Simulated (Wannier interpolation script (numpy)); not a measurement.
# Hall conductivity of ferromagnetic MnPt₃

MnPt₃, cubic, space group Pm3̄m (No. 221), a = 3.900 Å. The ferromagnetic state has a spin moment of 4.19 μB a primitive cell. The run is a PBE calculation with spin–orbit coupling in Quantum ESPRESSO; Wannier functions (4 × 4 × 4 k-points) carry it to the 52 × 52 × 52 points of the sum, with Fermi occupations at 300 K. Moments lie along a face diagonal of the cube. Positive values count along the magnetisation (the majority spins point the other way).

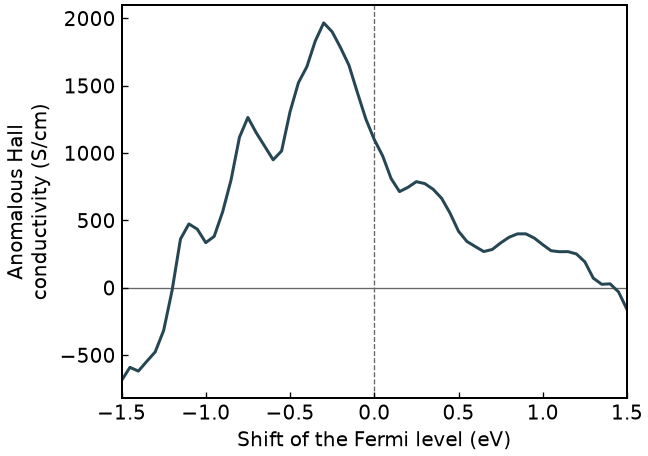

**How large is the anomalous Hall conductivity at the Fermi level?** 1100 S/cm.

**Does the sign change within the plot, and where?** Yes, at about −1.20 and +1.40 eV.

**Would a small change of filling matter?** Yes: within ±0.1 eV the value runs from 811 to 1450 S/cm.

The unnamed code, with its own potentials, gives 1120 S/cm for the same cell. Small kinks in the curve can come from the finite mesh. The bands are held fixed while the Fermi level moves. This is the intrinsic part alone; skew scattering and side jump are left out.

Measured cost of this study's runs, whether or not they are used above (PBE, spin-orbit, MnPt3, 4 atoms, cutoff 1115.7 eV), on shared hosts:

| program | run | k-mesh | hardware | wall time |
| --- | --- | --- | --- | --- |
| Quantum ESPRESSO's pw.x | SCF | 6×6×6 | 8 MPI ranks of Arm Neoverse N1 | 9.4 min |
| Quantum ESPRESSO's pw.x | states at fixed density | 4×4×4 | 8 MPI ranks of Arm Neoverse N1 | 13 min |
| Wannier interpolation script | sums over meshes up to 52×52×52 | 4×4×4 | 8 threads of Arm Neoverse N1 | 4.5 min |

Each time is that of one step. Some steps read the files of earlier runs, which need not all be listed here.
